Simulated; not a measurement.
# The series with 19 electrons, Pu⁷⁵⁺ to Og⁹⁹⁺

Aim: how levels and radii change as the nucleus grows at a fixed number of electrons, all in [Ar] 3d1.

Program: a radial shooting solver on a logarithmic mesh, Libxc functionals. Level of theory: scalar-relativistic Kohn-Sham, r2SCAN, spin-unpolarised, spherical densities, finite nucleus. These are calculated values, not measurements, unless marked.

## 1. What is computed

| Quantity | Value |
| --- | --- |
| electrons | 19 |
| ions | Pu⁷⁵⁺, Cm⁷⁷⁺, Cf⁷⁹⁺, Fm⁸¹⁺, No⁸³⁺, Rf⁸⁵⁺, Sg⁸⁷⁺, Hs⁸⁹⁺, Ds⁹¹⁺, Cn⁹³⁺, Fl⁹⁵⁺, Lv⁹⁷⁺, Og⁹⁹⁺ |
| configuration | [Ar] 3d1 |

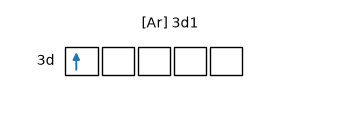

Outer shells as boxes.

## 2. Pu⁷⁵⁺

Input:

```text
Z 94
configuration [Ar] 3d1
relativity scalar-relativistic
functional r2scan,r2scan
spin unpolarised
nucleus finite rms 5.8948 fm
c 137.035999084
```

Command:

```console
> python run_ks.py task.json out
```

The same process makes all the runs of this session.

## 3. Cm⁷⁷⁺

Input:

```text
Z 96
configuration [Ar] 3d1
relativity scalar-relativistic
functional r2scan,r2scan
spin unpolarised
nucleus finite rms 5.8153 fm
c 137.035999084
```

## 4. Cf⁷⁹⁺

Input:

```text
Z 98
configuration [Ar] 3d1
relativity scalar-relativistic
functional r2scan,r2scan
spin unpolarised
nucleus finite rms 5.8435 fm
c 137.035999084
```

## 5. Fm⁸¹⁺

Input:

```text
Z 100
configuration [Ar] 3d1
relativity scalar-relativistic
functional r2scan,r2scan
spin unpolarised
nucleus finite rms 5.8852 fm
c 137.035999084
```

## 6. No⁸³⁺

Input:

```text
Z 102
configuration [Ar] 3d1
relativity scalar-relativistic
functional r2scan,r2scan
spin unpolarised
nucleus finite rms 5.8989 fm
c 137.035999084
```

## 7. Rf⁸⁵⁺

Input:

```text
Z 104
configuration [Ar] 3d1
relativity scalar-relativistic
functional r2scan,r2scan
spin unpolarised
nucleus finite rms 5.9532 fm
c 137.035999084
```

## 8. Sg⁸⁷⁺

Input:

```text
Z 106
configuration [Ar] 3d1
relativity scalar-relativistic
functional r2scan,r2scan
spin unpolarised
nucleus finite rms 5.9666 fm
c 137.035999084
```

## 9. Hs⁸⁹⁺

Changes since step 8:

```diff
@@ -1,2 +1,2 @@
-Z 106
+Z 108
 configuration [Ar] 3d1
```

## 10. Ds⁹¹⁺

Input:

```text
Z 110
configuration [Ar] 3d1
relativity scalar-relativistic
functional r2scan,r2scan
spin unpolarised
nucleus finite rms 6.0522 fm
c 137.035999084
```

## 11. Cn⁹³⁺

Input:

```text
Z 112
configuration [Ar] 3d1
relativity scalar-relativistic
functional r2scan,r2scan
spin unpolarised
nucleus finite rms 6.0716 fm
c 137.035999084
```

## 12. Fl⁹⁵⁺

Input:

```text
Z 114
configuration [Ar] 3d1
relativity scalar-relativistic
functional r2scan,r2scan
spin unpolarised
nucleus finite rms 6.1036 fm
c 137.035999084
```

## 13. Lv⁹⁷⁺

Input:

```text
Z 116
configuration [Ar] 3d1
relativity scalar-relativistic
functional r2scan,r2scan
spin unpolarised
nucleus finite rms 6.1226 fm
c 137.035999084
```

## 14. Og⁹⁹⁺

Input:

```text
Z 118
configuration [Ar] 3d1
relativity scalar-relativistic
functional r2scan,r2scan
spin unpolarised
nucleus finite rms 6.1352 fm
c 137.035999084
```

Q: Predict the outcome of this session. Wanted: for each run, ion; E; ε(2s); ε(2p); ε(3s); ε(3p); ε(3d); <r>(3d).

The runs gave:

| ion | E (hartree) | ε(2s) (eV) | ε(2p) (eV) | ε(3s) (eV) | ε(3p) (eV) | ε(3d) (eV) | <r>(3d) (bohr) |
| --- | --- | --- | --- | --- | --- | --- | --- |
| Pu⁷⁵⁺ | -22735.3601 | -29381 | -25355 | -11447.6 | -10292.8 | -9478.8 | 0.1237 |
| Cm⁷⁷⁺ | -23896.6034 | -31097 | -26653 | -12113.8 | -10843.1 | -9975.4 | 0.1206 |
| Cf⁷⁹⁺ | -25099.2713 | -32891 | -27988 | -12807.9 | -11410.0 | -10485.2 | 0.1176 |
| Fm⁸¹⁺ | -26345.6374 | -34771 | -29362 | -13531.6 | -11993.7 | -11008.3 | 0.1148 |
| No⁸³⁺ | -27638.0951 | -36742 | -30774 | -14286.9 | -12594.5 | -11544.7 | 0.1121 |
| Rf⁸⁵⁺ | -28978.1037 | -38809 | -32226 | -15074.9 | -13212.6 | -12094.5 | 0.1096 |
| Sg⁸⁷⁺ | -30369.1019 | -40981 | -33718 | -15898.4 | -13848.3 | -12657.7 | 0.1071 |
| Hs⁸⁹⁺ | -31813.6030 | -43266 | -35251 | -16759.4 | -14501.8 | -13234.3 | 0.1047 |
| Ds⁹¹⁺ | -33312.3892 | -45667 | -36825 | -17658.9 | -15173.5 | -13824.6 | 0.1025 |
| Cn⁹³⁺ | -34871.9377 | -48201 | -38440 | -18601.7 | -15863.7 | -14428.5 | 0.1003 |
| Fl⁹⁵⁺ | -36494.1524 | -50876 | -40099 | -19589.7 | -16572.7 | -15046.1 | 0.09815 |
| Lv⁹⁷⁺ | -38183.9297 | -53704 | -41800 | -20627 | -17300.8 | -15677.4 | 0.09612 |
| Og⁹⁹⁺ | -39945.7702 | -56700 | -43545 | -21716 | -18048.3 | -16322.6 | 0.09417 |

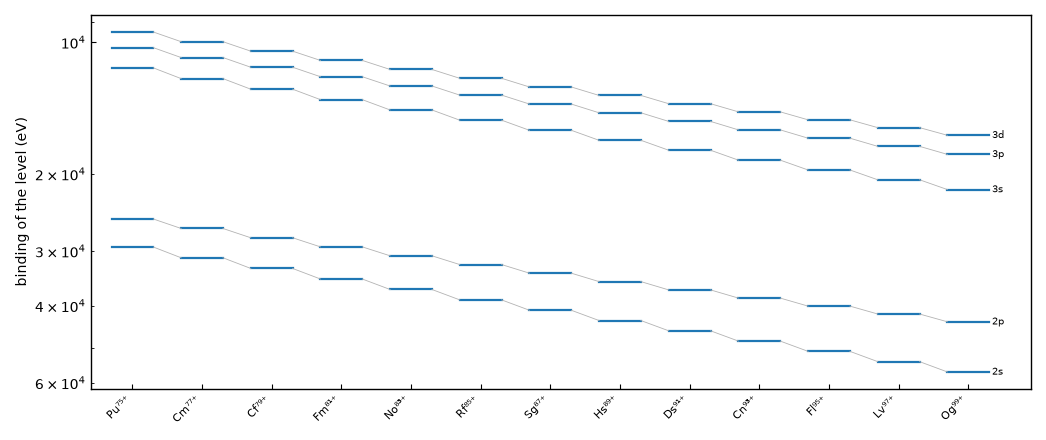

The outer levels along the series, on a logarithmic scale; empty levels red.

In words: Between Pu⁷⁵⁺ and Og⁹⁹⁺, 3d binds 1.72 times more strongly and its mean radius falls by a factor 1.31. The order of these tabulated levels, which need not hold every outer shell, does not change along the series. The configuration is held, so it need not be the ground state of every ion.

Run times: 13 timed runs behind this took 0.08 to 5.4 s of wall time each (median 0.09 s), on one thread of Arm Neoverse N1. The hosts were shared with other jobs.
